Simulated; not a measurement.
# TmSb: what the fields show

Input file:

```
crystal:
  lattice:
    - [0.0, 3.0527, 3.0527]
    - [3.0527, 0.0, 3.0527]
    - [3.0527, 3.0527, 0.0]
  atoms:
    - { symbol: Tm, position: [0.5, 0.5, 0.5], spin: 2.0 }
    - { symbol: Sb, position: [0.0, 0.0, 0.0] }
hamiltonian:
  xc: lda
  pseudopotentials: { kind: paw }
magnetization:
  spin_polarized: true
kpoints:
  mp_grid: { grid: [4, 4, 4] }
  band_path:
    path:
      - [[0.0, 0.0, 0.0], [0.5, 0.0, 0.5], [0.5, 0.25, 0.75], [0.375, 0.375, 0.75], [0.0, 0.0, 0.0], [0.5, 0.5, 0.5], [0.625, 0.25, 0.625], [0.5, 0.25, 0.75], [0.5, 0.5, 0.5], [0.375, 0.375, 0.75]]
      - [[0.625, 0.25, 0.625], [0.5, 0.0, 0.5]]
    npoints: 14
scf:
  occupations: { method: fermi_dirac, width: 0.05 }
  n_extra_bands: 6
output:
  forces: true
  stress: true
  eigenvalues: true
  fatbands: true
  write_density: true
  write_potential: true
  elf: true
  volumetric_format: npy
```

Command:

```sh
dft run input.yaml --threads 2 --pin off --max-ram 5632MiB --backend cpu --events-out ev --progress --plain --runs-dir out
```

Below, planes, directions and counts refer to the conventional cell (a = 6.11 Å, b = 6.11 Å, c = 6.11 Å, α = 90.00°, β = 90.00°, γ = 90.00°).

Space group Fm-3m; the SCF solution may not be the lowest one; no Hubbard U on the f states and no spin–orbit coupling; the program warned that an open shell was started evenly filled; spin-polarised.

Level of theory: Kohn-Sham DFT of a periodic cell, LDA, built-in PAW.

In a PAW calculation such maps are meaningful between the atoms, not at the nuclei.

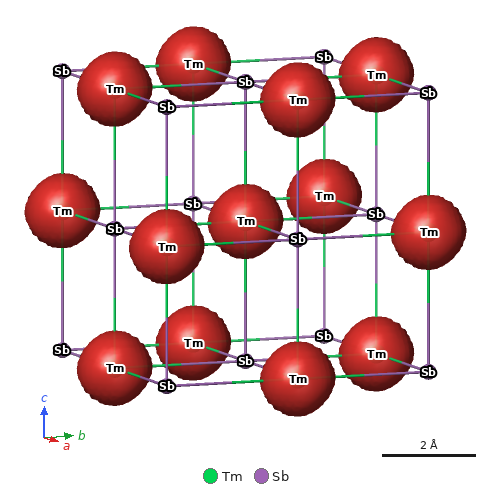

Figure 1. Isosurfaces of the spin density at +0.06 (red) and −0.06 e/Å³ (blue), seen slightly off an axis. Sticks mark near contacts.

Question: Which atoms carry the moments, and with what signs?

Answer: The spin density sits on Tm: +1.4 μB (×4) in one cell of 8 atoms: parallel moments, as they must be, since the calculation's own cell holds one magnetic site. The cell of the calculation (2 atoms) carries 1.4 μB of net spin moment. Only one sign reaches the isovalue.

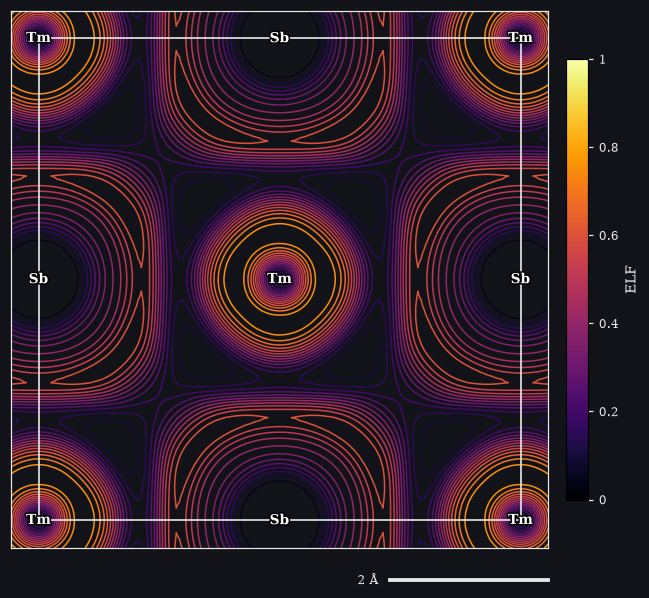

Figure 2. Electron localisation function on the (001) plane of the conventional cell.

Question: Read the bonding off the picture.

Answer: The section cuts through Tm and Sb sites.
Tm–Sb (3.05 Å): the ELF peaks at about 0.60 in the valence shell of Sb, 1.3 Å from its nucleus, and is about 0.40 at the midpoint.
The features right at Tm lie inside the PAW spheres, where the map follows smoothed inner orbitals and isn't to be read closely.

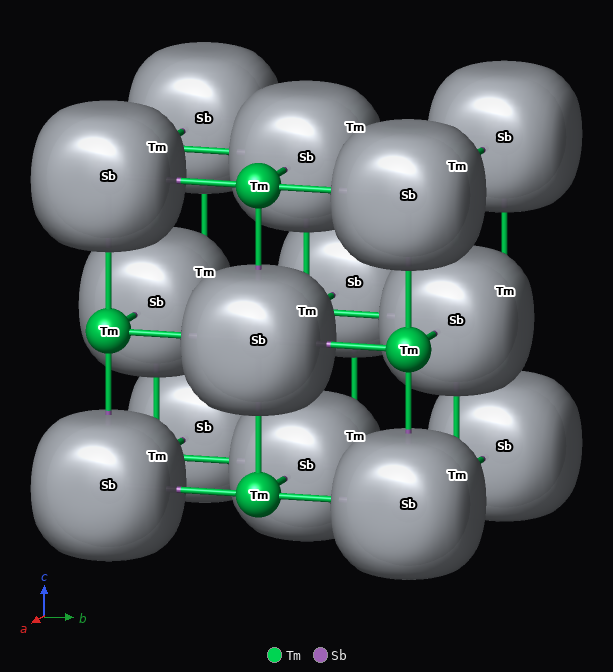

Figure 3. Isosurface of the ELF at 0.55 (grey), seen slightly off an axis. Only the valence region is drawn (cores and ρ < 0.01 e/Å³ removed). Sticks mark near contacts.

Question: What do the ELF domains correspond to?

Answer: At this value the surface marks out four regions wrapped around Sb (the valence shell of each), counted in one cell of 8 atoms. Regions shared between cells count once.

Cost: the LDA band structure behind this (2 atoms in its input) took 7 s (wall time) on 2 threads of Arm Neoverse V2, with a peak memory of 0.43 GiB. The host was shared, and the program was a development build.
